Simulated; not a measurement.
# SbAs: other elements on the same sites, part 2 of 4

The structure type of SbAs is kept and its elements are changed: Sb → In; As → Bi. Wanted are volume, gap and formation energy of each.

DFT r2SCAN, scalar-relativistic, plane waves, PAW.

## 4. Relaxing cell and atoms (InAs)

Contents of input.yaml:

```yaml
crystal:
  lattice:
    - [2.0655393521, 1.1925397009, 3.3848007377]
    - [-2.0655393521, 1.1925397009, 3.3848007377]
    - [0.0, -2.3850794019, 3.3848007377]
  atoms:
    - { symbol: In, position: [0.5, 0.5, 0.5] }
    - { symbol: As, position: [0.0, 0.0, 0.0] }
basis:
  ecutwfc: 500
kpoints:
  mp_grid: { grid: [12, 12, 12] }
hamiltonian:
  xc: r2scan
scf:
  occupations: { method: gaussian, width: 0.1 }
output:
  forces: true
  stress: true
  eigenvalues: true
relax:
  adjacent_minimum: "off"
  f_tol: 0.01
  max_steps: 60
  cell: { stress_tol: 0.1 }
```

What it wrote:

```text
Warning: RAYON_NUM_THREADS=1 ignored (pool sized by the plan → 1); use --threads N
Engine: dft, aarch64-unknown-linux-gnu
Pseudopotentials: kind: paw
Pseudopotential: In, paw, valence charge 13, recommended cutoff 500 eV (meta_gga), In.paw
Pseudopotential: As, paw, valence charge 15, recommended cutoff 500 eV (meta_gga), As.paw
Functional definition: r2SCAN
  parameter k0 = 0.174
  parameter k1 = 0.065
  parameter a1 = 4.9479
  exchange = r2scan_x(k0 = k0, k1 = k1, a1 = a1)
  correlation = r2scan_c
Crystal: 2 atoms, lattice volume = 50.025 Å³
Basis set: ecut = 500 eV, 1243 PW (Γ), exchange–correlation on 128×128×128 points (64 copies of the dense FFT grid, shifted against one another)
Bands: 18, of which v1, the nominal top of the filled ones, is band 14 counted from 1 (13 counted from 0)
Symmetry: 12 space group operations
Space group: R-3m (ITA 166), of the structure as read, at distance tolerance 3.7e-5 Å
k-points: 189 of 1728
Non-local potential: In, projectors of the file, l = 0: 2, l = 1: 2, l = 2: 2, l = 3: 2
Non-local potential: As, projectors of the file, l = 0: 2, l = 1: 2, l = 2: 3, l = 3: 1
PAW form: soft (Blöchl's): semilocal exchange-correlation on the pseudo side does not see the compensation charge
PAW frozen core: In, regenerated for the run's functional (the file was generated under x = pbe(κ = 0.804, μ = 0.2195149727645171), c = pbe(β = 0.06672455060314922))
PAW frozen core: As, regenerated for the run's functional (the file was generated under x = pbe(κ = 0.804, μ = 0.2195149727645171), c = pbe(β = 0.06672455060314922))
PAW one-centre angular grid: In, 590 points (default); XC on 289 of its mesh's 2783 points in the sphere
PAW one-centre angular grid: As, 590 points (default); XC on 160 Gauss nodes
Initial density: superposition of atomic densities (neutral atoms: chi_scale 0, normalization atom), corrected by the library's trained network
Initial wavefunctions: pseudopotential atomic-orbital guess
Functional: x = r2scan, c = r2scan; τ floored in thin density (d = 2e-4 eV/Å³)
SCF iter   1: F=—  HF=-10476.622966 eV  |F-HF|=—  |Δ(HF+E_count)|=         —  Δρ=7.06e-3  dr2=1.67e-2  dr2_τ=2.74e-3  ethr=1.77e-3  ⟨swp⟩=5.6  Hψ=16679  notcnv=0
preconditioner: auto → Kerker (q_TF=auto, 2.477 Å⁻¹)  [metal: Δε(μ)=0.008 eV  Ē_g=15.244 eV  σ=0.100 eV  W_gap=0.05  n_scr=14 (ndim 8)  ℏωp=22.3 eV  f_vac=0.003  D(μ)=1.24/eV (n_scr^D=8)]
SCF iter   2: F=—  HF=-10476.630560 eV  |F-HF|=—  |Δ(HF+E_count)|=   7.59e-3  Δρ=3.40e-3  dr2=4.47e-3  dr2_τ=1.21e-4  ethr=5.96e-5  ⟨swp⟩=2.0  Hψ=8308  notcnv=0
SCF iter   3: F=—  HF=-10476.630346 eV  |F-HF|=—  |Δ(HF+E_count)|=   2.14e-4  Δρ=1.28e-3  dr2=1.03e-3  dr2_τ=1.13e-5  ethr=1.60e-5  ⟨swp⟩=2.0  Hψ=5085  notcnv=0
SCF iter   4: F=—  HF=-10476.630329 eV  |F-HF|=—  |Δ(HF+E_count)|=   1.69e-5  Δρ=3.24e-4  dr2=6.74e-5  dr2_τ=1.42e-6  ethr=3.67e-6  ⟨swp⟩=2.4  Hψ=4859  notcnv=0
SCF iter   5: F=—  HF=-10476.630348 eV  |F-HF|=—  |Δ(HF+E_count)|=   1.87e-5  Δρ=1.06e-4  dr2=5.36e-6  dr2_τ=9.10e-8  ethr=2.41e-7  ⟨swp⟩=2.0  Hψ=6048  notcnv=0
SCF iter   6: F=—  HF=-10476.630349 eV  |F-HF|=—  |Δ(HF+E_count)|=   1.49e-6  Δρ=2.28e-5  dr2=1.28e-7  dr2_τ=4.44e-9  ethr=1.91e-8  ⟨swp⟩=2.0  Hψ=5105  notcnv=0
SCF iter   7: F=-10476.630349 eV  HF=-10476.630349 eV  |F-HF|=1.78e-10  |Δ(HF+E_count)|=   8.98e-8  Δρ=3.94e-6  dr2=1.20e-8  dr2_τ=9.95e-11  ethr=3.57e-10  ⟨swp⟩=5.4  Hψ=13480  notcnv=0
SCF 1 converged in 7 iterations: F = -10476.630349 eV  dr2 = 1.20e-8
relax step   1: F+E_penalty+E_count = -10476.63034932 eV  Δ(F+E_penalty+E_count) = +0.000e0 eV  max|allowed force component| = 7.047e-29 eV/Å  Δτ_max = 0.0000 Å  P = -5.009 GPa  Ω = 50.025 Å³  (7 SCF iters, dr2 threshold 1.00e-7 eV, accepted)
Crystal: 2 atoms, lattice volume = 43.548 Å³
Basis set: ecut = 500 eV, 1067 PW (Γ), exchange–correlation on 128×128×128 points (64 copies of the dense FFT grid, shifted against one another)
Initial density: handed on by an earlier stage of this run
Initial wavefunctions: those handed on with the density
iter 1 solved again at ethr=9.54e-6 eV; its pass at ethr=3.10e-3 eV (dr2=2.67e-3 eV) is discarded
SCF iter   1: F=—  HF=-10476.392781 eV  |F-HF|=—  |Δ(HF+E_count)|=         —  Δρ=2.34e-3  dr2=2.55e-3  dr2_τ=9.43e-2  ethr=9.54e-6  ⟨swp⟩=2.0  Hψ=20611  notcnv=0
preconditioner: auto → Kerker (q_TF=auto, 2.535 Å⁻¹)  [metal: Δε(μ)=0.023 eV  Ē_g=15.909 eV  σ=0.100 eV  W_gap=0.13  n_scr=14 (ndim 8)  ℏωp=23.9 eV  f_vac=0.000  D(μ)=1.09/eV (n_scr^D=8)]
SCF iter   2: F=—  HF=-10476.673059 eV  |F-HF|=—  |Δ(HF+E_count)|=   2.80e-1  Δρ=4.37e-3  dr2=1.11e-2  dr2_τ=6.75e-5  ethr=9.12e-6  ⟨swp⟩=3.0  Hψ=7524  notcnv=0  recentre
SCF iter   3: F=—  HF=-10476.673037 eV  |F-HF|=—  |Δ(HF+E_count)|=   2.15e-5  Δρ=3.58e-3  dr2=7.99e-3  dr2_τ=3.34e-5  ethr=9.12e-6  ⟨swp⟩=1.0  Hψ=3642  notcnv=0
SCF iter   4: F=—  HF=-10476.673062 eV  |F-HF|=—  |Δ(HF+E_count)|=   2.44e-5  Δρ=2.19e-3  dr2=3.55e-3  dr2_τ=2.53e-5  ethr=9.12e-6  ⟨swp⟩=2.2  Hψ=6052  notcnv=0
SCF iter   5: F=—  HF=-10476.672725 eV  |F-HF|=—  |Δ(HF+E_count)|=   3.36e-4  Δρ=1.52e-3  dr2=1.73e-3  dr2_τ=1.24e-5  ethr=9.12e-6  ⟨swp⟩=1.2  Hψ=3894  notcnv=0
SCF iter   6: F=—  HF=-10476.672606 eV  |F-HF|=—  |Δ(HF+E_count)|=   1.20e-4  Δρ=9.49e-4  dr2=6.60e-4  dr2_τ=4.42e-6  ethr=6.16e-6  ⟨swp⟩=1.0  Hψ=3402  notcnv=0
SCF iter   7: F=—  HF=-10476.672554 eV  |F-HF|=—  |Δ(HF+E_count)|=   5.15e-5  Δρ=6.30e-4  dr2=2.78e-4  dr2_τ=1.74e-6  ethr=2.36e-6  ⟨swp⟩=1.0  Hψ=3402  notcnv=0
SCF iter   8: F=—  HF=-10476.672523 eV  |F-HF|=—  |Δ(HF+E_count)|=   3.17e-5  Δρ=2.48e-4  dr2=4.29e-5  dr2_τ=2.80e-7  ethr=9.94e-7  ⟨swp⟩=1.9  Hψ=3740  notcnv=0
SCF iter   9: F=—  HF=-10476.672519 eV  |F-HF|=—  |Δ(HF+E_count)|=   3.99e-6  Δρ=9.98e-5  dr2=6.75e-6  dr2_τ=4.38e-8  ethr=1.53e-7  ⟨swp⟩=2.0  Hψ=3899  notcnv=0
SCF iter  10: F=-10476.672518 eV  HF=-10476.672518 eV  |F-HF|=4.17e-8  |Δ(HF+E_count)|=   5.96e-7  Δρ=9.93e-6  dr2=8.04e-8  dr2_τ=5.57e-10  ethr=7.14e-10  ⟨swp⟩=4.7  Hψ=16302  notcnv=0
SCF 2 converged in 10 iterations: F = -10476.672518 eV  dr2 = 8.04e-8
relax step   2: F+E_penalty+E_count = -10476.67251794 eV  Δ(F+E_penalty+E_count) = -4.217e-2 eV  max|allowed force component| = 9.887e-29 eV/Å  Δτ_max = 0.0000 Å  P = +4.226 GPa  Ω = 43.548 Å³  energy of the carried Pulay correction = +7.665e-4 eV  (10 SCF iters, dr2 threshold 2.00e-7 eV, accepted)
Crystal: 2 atoms, lattice volume = 46.290 Å³
Basis set: ecut = 500 eV, 1219 PW (Γ), exchange–correlation on 128×128×128 points (64 copies of the dense FFT grid, shifted against one another)
iter 1 solved again at ethr=3.98e-6 eV; its pass at ethr=3.10e-3 eV (dr2=1.11e-3 eV) is discarded
SCF iter   1: F=—  HF=-10476.637467 eV  |F-HF|=—  |Δ(HF+E_count)|=         —  Δρ=1.36e-3  dr2=1.08e-3  dr2_τ=2.06e-2  ethr=3.98e-6  ⟨swp⟩=2.3  Hψ=21180  notcnv=0
preconditioner: auto → Kerker (q_TF=auto, 2.509 Å⁻¹)  [metal: Δε(μ)=0.061 eV  Ē_g=15.586 eV  σ=0.100 eV  W_gap=0.33  n_scr=14 (ndim 8)  ℏωp=23.2 eV  f_vac=0.003  D(μ)=0.97/eV (n_scr^D=8)]
SCF iter   2: F=—  HF=-10476.700980 eV  |F-HF|=—  |Δ(HF+E_count)|=   6.35e-2  Δρ=2.26e-3  dr2=3.36e-3  dr2_τ=2.76e-5  ethr=3.85e-6  ⟨swp⟩=3.0  Hψ=6430  notcnv=0  recentre
SCF iter   3: F=—  HF=-10476.700724 eV  |F-HF|=—  |Δ(HF+E_count)|=   2.57e-4  Δρ=1.98e-3  dr2=2.46e-3  dr2_τ=9.32e-6  ethr=3.85e-6  ⟨swp⟩=1.0  Hψ=3402  notcnv=0
SCF iter   4: F=—  HF=-10476.700560 eV  |F-HF|=—  |Δ(HF+E_count)|=   1.64e-4  Δρ=1.86e-3  dr2=2.03e-3  dr2_τ=7.54e-6  ethr=3.85e-6  ⟨swp⟩=1.0  Hψ=3402  notcnv=0
SCF iter   5: F=—  HF=-10476.700441 eV  |F-HF|=—  |Δ(HF+E_count)|=   1.19e-4  Δρ=1.17e-3  dr2=7.52e-4  dr2_τ=4.11e-6  ethr=3.85e-6  ⟨swp⟩=2.6  Hψ=5310  notcnv=0
SCF iter   6: F=—  HF=-10476.700652 eV  |F-HF|=—  |Δ(HF+E_count)|=   2.11e-4  Δρ=1.14e-3  dr2=1.01e-3  dr2_τ=4.74e-6  ethr=2.68e-6  ⟨swp⟩=2.0  Hψ=6051  notcnv=0
SCF iter   7: F=—  HF=-10476.701286 eV  |F-HF|=—  |Δ(HF+E_count)|=   6.34e-4  Δρ=2.32e-3  dr2=4.05e-3  dr2_τ=2.73e-5  ethr=2.68e-6  ⟨swp⟩=2.1  Hψ=4213  notcnv=0  recentre
SCF iter   8: F=—  HF=-10476.701244 eV  |F-HF|=—  |Δ(HF+E_count)|=   4.17e-5  Δρ=2.27e-3  dr2=3.83e-3  dr2_τ=2.51e-5  ethr=2.68e-6  ⟨swp⟩=1.0  Hψ=3402  notcnv=0
SCF iter   9: F=—  HF=-10476.701231 eV  |F-HF|=—  |Δ(HF+E_count)|=   1.24e-5  Δρ=2.26e-3  dr2=3.79e-3  dr2_τ=2.39e-5  ethr=2.68e-6  ⟨swp⟩=1.0  Hψ=3402  notcnv=0
SCF iter  10: F=—  HF=-10476.701395 eV  |F-HF|=—  |Δ(HF+E_count)|=   1.64e-4  Δρ=2.51e-3  dr2=4.64e-3  dr2_τ=2.99e-5  ethr=2.68e-6  ⟨swp⟩=1.0  Hψ=3402  notcnv=0
SCF iter  11: F=—  HF=-10476.701351 eV  |F-HF|=—  |Δ(HF+E_count)|=   4.40e-5  Δρ=2.34e-3  dr2=4.11e-3  dr2_τ=1.21e-5  ethr=2.68e-6  ⟨swp⟩=1.0  Hψ=3402  notcnv=0
SCF iter  12: F=—  HF=-10476.700757 eV  |F-HF|=—  |Δ(HF+E_count)|=   5.94e-4  Δρ=1.82e-3  dr2=2.08e-3  dr2_τ=9.54e-6  ethr=2.68e-6  ⟨swp⟩=2.0  Hψ=3886  notcnv=0
SCF iter  13: F=—  HF=-10476.700450 eV  |F-HF|=—  |Δ(HF+E_count)|=   3.07e-4  Δρ=2.62e-4  dr2=2.70e-5  dr2_τ=7.93e-7  ethr=2.68e-6  ⟨swp⟩=2.2  Hψ=4413  notcnv=0
SCF iter  14: F=—  HF=-10476.700473 eV  |F-HF|=—  |Δ(HF+E_count)|=   2.32e-5  Δρ=6.09e-5  dr2=1.26e-6  dr2_τ=4.64e-8  ethr=9.65e-8  ⟨swp⟩=2.0  Hψ=4174  notcnv=0
SCF iter  15: F=-10476.700475 eV  HF=-10476.700475 eV  |F-HF|=8.22e-8  |Δ(HF+E_count)|=   1.66e-6  Δρ=1.57e-5  dr2=8.85e-8  dr2_τ=2.18e-9  ethr=7.14e-10  ⟨swp⟩=3.8  Hψ=15689  notcnv=0
SCF 3 converged in 15 iterations: F = -10476.700475 eV  dr2 = 8.85e-8
relax step   3: F+E_penalty+E_count = -10476.70047471 eV  Δ(F+E_penalty+E_count) = -2.796e-2 eV  max|allowed force component| = 5.049e-29 eV/Å  Δτ_max = 0.0000 Å  P = -0.627 GPa  Ω = 46.290 Å³  energy of the carried Pulay correction = +4.294e-4 eV  (15 SCF iters, dr2 threshold 2.00e-7 eV, accepted)
Crystal: 2 atoms, lattice volume = 45.896 Å³
Basis set: ecut = 500 eV, 1211 PW (Γ), exchange–correlation on 128×128×128 points (64 copies of the dense FFT grid, shifted against one another)
iter 1 solved again at ethr=1.68e-7 eV; its pass at ethr=3.10e-3 eV (dr2=4.69e-5 eV) is discarded
SCF iter   1: F=—  HF=-10476.700063 eV  |F-HF|=—  |Δ(HF+E_count)|=         —  Δρ=1.76e-4  dr2=1.98e-5  dr2_τ=3.85e-4  ethr=1.68e-7  ⟨swp⟩=3.0  Hψ=19726  notcnv=0
preconditioner: auto → Kerker (q_TF=auto, 2.513 Å⁻¹)  [metal: Δε(μ)=0.030 eV  Ē_g=15.628 eV  σ=0.100 eV  W_gap=0.16  n_scr=14 (ndim 8)  ℏωp=23.3 eV  f_vac=0.000  D(μ)=1.02/eV (n_scr^D=8)]
SCF iter   2: F=—  HF=-10476.701354 eV  |F-HF|=—  |Δ(HF+E_count)|=   1.29e-3  Δρ=3.07e-4  dr2=6.11e-5  dr2_τ=5.22e-7  ethr=7.08e-8  ⟨swp⟩=3.0  Hψ=5694  notcnv=0  recentre
SCF iter   3: F=—  HF=-10476.701350 eV  |F-HF|=—  |Δ(HF+E_count)|=   3.53e-6  Δρ=2.56e-4  dr2=4.17e-5  dr2_τ=1.15e-7  ethr=7.08e-8  ⟨swp⟩=1.0  Hψ=3402  notcnv=0
SCF iter   4: F=—  HF=-10476.701348 eV  |F-HF|=—  |Δ(HF+E_count)|=   1.94e-6  Δρ=1.94e-4  dr2=2.44e-5  dr2_τ=8.85e-8  ethr=7.08e-8  ⟨swp⟩=1.0  Hψ=3402  notcnv=0
SCF iter   5: F=—  HF=-10476.701345 eV  |F-HF|=—  |Δ(HF+E_count)|=   3.38e-6  Δρ=5.61e-5  dr2=1.47e-6  dr2_τ=4.18e-8  ethr=7.08e-8  ⟨swp⟩=2.0  Hψ=4143  notcnv=0
SCF iter   6: F=—  HF=-10476.701347 eV  |F-HF|=—  |Δ(HF+E_count)|=   1.71e-6  Δρ=8.90e-5  dr2=5.55e-6  dr2_τ=4.20e-8  ethr=5.25e-9  ⟨swp⟩=2.6  Hψ=5387  notcnv=0
SCF iter   7: F=—  HF=-10476.701346 eV  |F-HF|=—  |Δ(HF+E_count)|=   3.97e-7  Δρ=6.34e-5  dr2=3.02e-6  dr2_τ=1.10e-8  ethr=5.25e-9  ⟨swp⟩=1.0  Hψ=3402  notcnv=0
SCF iter   8: F=—  HF=-10476.701346 eV  |F-HF|=—  |Δ(HF+E_count)|=   3.87e-7  Δρ=3.68e-5  dr2=1.00e-6  dr2_τ=4.37e-9  ethr=5.25e-9  ⟨swp⟩=1.4  Hψ=3525  notcnv=0
SCF iter   9: F=-10476.701346 eV  HF=-10476.701346 eV  |F-HF|=1.01e-8  |Δ(HF+E_count)|=   1.70e-7  Δρ=5.89e-6  dr2=2.41e-8  dr2_τ=5.83e-11  ethr=7.14e-10  ⟨swp⟩=3.0  Hψ=12115  notcnv=0
SCF 4 converged in 9 iterations: F = -10476.701346 eV  dr2 = 2.41e-8
relax step   4: F+E_penalty+E_count = -10476.70134569 eV  Δ(F+E_penalty+E_count) = -8.710e-4 eV  max|allowed force component| = 2.511e-29 eV/Å  Δτ_max = 0.0000 Å  P = -0.037 GPa  Ω = 45.896 Å³  energy of the carried Pulay correction = +4.766e-4 eV  (9 SCF iters, dr2 threshold 2.00e-7 eV, accepted)
Basis set: ecut = 500 eV, 1211 PW (Γ), exchange–correlation on 120×120×120 points (64 copies of the dense FFT grid, shifted against one another)
Initial wavefunctions: pseudopotential atomic-orbital guess (no wavefunctions were taken with the density)
iter 1 solved again at ethr=7.89e-8 eV; its pass at ethr=3.10e-3 eV (dr2=2.21e-5 eV) is discarded
SCF iter   1: F=—  HF=-10476.700994 eV  |F-HF|=—  |Δ(HF+E_count)|=         —  Δρ=5.33e-5  dr2=1.73e-7  dr2_τ=9.33e-7  ethr=7.89e-8  ⟨swp⟩=2.5  Hψ=23918  notcnv=0
preconditioner: auto → Kerker (q_TF=auto, 2.513 Å⁻¹)  [metal: Δε(μ)=0.030 eV  Ē_g=15.628 eV  σ=0.100 eV  W_gap=0.16  n_scr=14 (ndim 8)  ℏωp=23.3 eV  f_vac=0.000  D(μ)=1.01/eV (n_scr^D=8)]
SCF iter   2: F=—  HF=-10476.700996 eV  |F-HF|=—  |Δ(HF+E_count)|=   1.20e-6  Δρ=2.87e-5  dr2=5.96e-8  dr2_τ=2.40e-8  ethr=6.20e-10  ⟨swp⟩=2.0  Hψ=6048  notcnv=0
SCF iter   3: F=—  HF=-10476.700996 eV  |F-HF|=—  |Δ(HF+E_count)|=   2.14e-7  Δρ=5.39e-6  dr2=4.01e-9  dr2_τ=7.93e-10  ethr=2.13e-10  ⟨swp⟩=2.0  Hψ=5102  notcnv=0
SCF iter   4: F=—  HF=-10476.700996 eV  |F-HF|=—  |Δ(HF+E_count)|=   5.66e-9  Δρ=1.07e-6  dr2=4.80e-10  dr2_τ=2.70e-11  ethr=1.43e-11  ⟨swp⟩=2.0  Hψ=6047  notcnv=0
SCF iter   5: F=-10476.700996 eV  HF=-10476.700996 eV  |F-HF|=3.82e-11  |Δ(HF+E_count)|=  1.82e-11  Δρ=4.06e-7  dr2=5.70e-11  dr2_τ=3.61e-12  ethr=1.00e-12  ⟨swp⟩=5.5  Hψ=13691  notcnv=0
SCF 5 converged in 5 iterations: F = -10476.700996 eV  dr2 = 5.70e-11
relax step   5: F+E_penalty+E_count = -10476.70099591 eV  Δ(F+E_penalty+E_count) = +3.498e-4 eV  max|allowed force component| = 1.643e-29 eV/Å  Δτ_max = 0.0000 Å  P = -0.046 GPa  Ω = 45.896 Å³  stress off target by 4.71e-2 GPa  SCF on the basis re-selected at this cell (its energy is not comparable with the rows above)  (5 SCF iters)
basis re-selected at this cell: Δ(F+E_penalty+E_count) = +3.498e-4 eV, ΔP = -0.009 GPa vs the last step (what re-selecting the basis moved, of the pressure what is left beyond the Pulay correction that the steps carried, after the strain that the cell walked since its last selection, with what the two solves' SCF thresholds leave and, on support functions, any second-order correction that the steps lacked; it is no measure of the basis error at this ecutwfc). The dense FFT grid was sized anew with the basis: this SCF ran on 30×30×30 points, the steps before it on 32×32×32, so part of this shift can come from that change (see relax.cell in the input reference). This SCF's stress stands 4.71e-2 GPa from its target on what of the cell is left free (relax.cell.stress_tol is 1.00e-1 GPa) and its largest allowed force component is 1.64e-29 eV/Å (relax.f_tol is 1.00e-2 eV/Å): within both
SCF converged after 5 iterations
Free energy (F): -10476.700996 eV
Harris-Foulkes:  -10476.700996 eV  (|F-HF|=3.82e-11)
Internal energy: -10476.695944 eV  (E = F + TS)
E sigma→0 (E₀):  -10476.698470 eV
Entropy (-TS):   -0.005052 eV (-2.526 meV/atom)
Fermi energy:    10.206887 eV
--- Per-component energies (eV) ---
  E_band       = -260.809020
  E_kinetic    = 345.859771
  E_local      = -2738.950915  (includes V_loc(G=0)·N_el)
  E_nonlocal   = -302.229873
  E_hartree    = 1353.179871
  E_xc         = -275.085299
  E_vxc        = -190.728300  (∫ρ·V_xc dr)
  E_paw        = -6032.190660  (= ΣΔE_a)
  E_vpaw       = -92.722118  (= ΣTr[D̂ρ^β])
  E_aug_tail   = 0.000002  (compensation charges beyond the density's cutoff)
  E_vtau       = 11.602405  (kinetic-family band-sum trace: ∫τ·v_τ [+ j·A + Jᵃ·Aᵃ] dr)
  E_ewald      = -2826.786980
  E_core_change = -0.491862  (= ΣΔE_core)
  E_smearing   = -0.005052  (= −TS)
  E_closure    = 0.000000  (closes the sum)
  Σ components = -10476.700996   (vs F -10476.700996, Δ=0.00e0)
--- Forces (eV/Å), atoms counted from 1 ---
  atom   1  In     0.00000000    -0.00000000     0.00000000
  atom   2  As     0.00000000     0.00000000     0.00000000
  max |Σ_I F_I| component: 3.44e-29 eV/Å
--- Stress (GPa, compression-positive) ---
       -0.047096       0.000000       0.000000
        0.000000      -0.047096      -0.000000
       -0.000000      -0.000000      -0.043344
  P = ⅓ Tr σ = -0.0458 GPa (-0.458 kbar)
--- Band table (eV; the first three rows and the last of 189) ---
  k-point 0: bands = ["-25.5110", "-25.5110", "-25.5010", "-25.5010", "-25.5010", "-4.7725", "-4.7725", "-4.7512", "-4.7512", "-4.7512", "-2.6107", "9.9474", "9.9474", "9.9482", "10.2804", "17.9000", "17.9000", "17.9011"]
  k-point 1: bands = ["-25.5109", "-25.5109", "-25.5009", "-25.5009", "-25.5009", "-4.7759", "-4.7759", "-4.7513", "-4.7479", "-4.7479", "-2.5283", "8.6781", "9.9615", "9.9621", "11.4216", "17.1750", "17.5542", "17.5545"]
  k-point 2: bands = ["-25.5108", "-25.5108", "-25.5008", "-25.5007", "-25.5007", "-4.7869", "-4.7869", "-4.7521", "-4.7372", "-4.7372", "-2.2857", "7.2347", "10.0077", "10.0083", "12.4199", "16.3715", "16.4839", "16.4841"]
  k-point 188: bands = ["-25.5104", "-25.5104", "-25.5004", "-25.4999", "-25.4999", "-4.8355", "-4.8355", "-4.7593", "-4.6894", "-4.6894", "-0.7536", "3.3446", "10.3769", "10.3769", "12.8475", "13.7969", "13.7969", "15.3124"]
--- Relaxed structure (4 steps of the walk, 4 accepted, 1 SCFs on fresh bases) ---
  F+E_penalty+E_count = -10476.70099591 eV   max|allowed force component| = 1.643e-29 eV/Å   (the final SCF, on the basis selected at the relaxed cell)
  cell:  # Å, volume = 45.8962 Å³
    - [2.0094478521148873, 1.1601552583248889, 3.281200277771757]
    - [-2.0094478521148873, 1.1601552583248889, 3.281200277771757]
    - [1.1015527795105055e-34, -2.320310516698247, 3.281200277754619]
  atoms:
    - { symbol: In, position: [0.5, 0.5, 0.5] }
    - { symbol: As, position: [2.1176987148489214e-34, 2.107986108679577e-34, 1.8435802033063333e-34] }
```

Wall time 3.9 min (1 thread of an Arm CPU, shared host); peak memory 0.65 GiB.

Relaxation path:

```csv
step,energy from step 1 (eV/cell),largest force component (eV/Å),pressure (GPa),volume (Å³)
1,0.0000,0.0000,-5.01,50.03
2,-0.0422,0.0000,4.23,43.55
3,-0.0701,0.0000,-0.63,46.29
4,-0.0710,0.0000,-0.04,45.90
5,-0.0706,0.0000,-0.05,45.90
```

Step 1 is the start. Step 5 repeats the geometry before it on a plane-wave basis chosen anew for that cell, so its energy need not be comparable with the rows above.

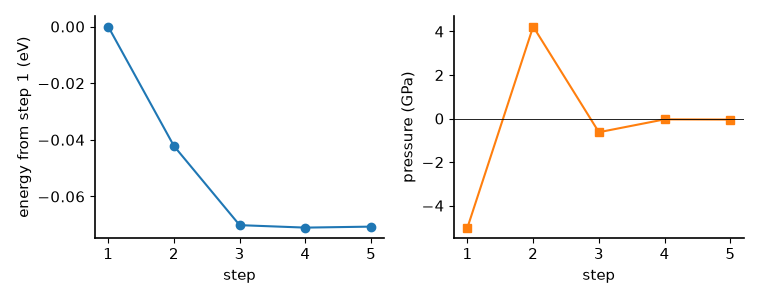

Energy and pressure along the relaxation.

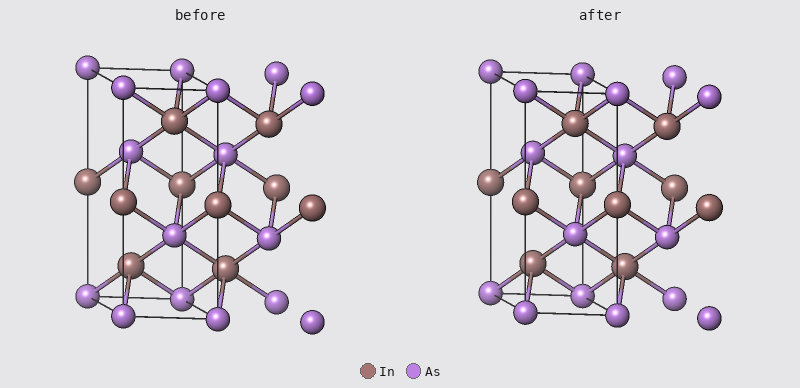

The structure before (left) and after (right) the relaxation, drawn at the same scale.

Lengths and angles in the start's conventional setting:

|  | before | after | change |
| --- | --- | --- | --- |
| a (Å) | 4.131 | 4.019 | -2.7 % |
| b (Å) | 4.131 | 4.019 | -2.7 % |
| c (Å) | 10.154 | 9.844 | -3.1 % |
| volume (Å³/atom) | 25.01 | 22.95 | -8.3 % |
| shortest distance (Å) | 2.925 | 2.842 | -2.8 % |
| space group (0.01 Å) | R-3m | Fm-3m | changed |

(Part 2 of 4 ends here.)
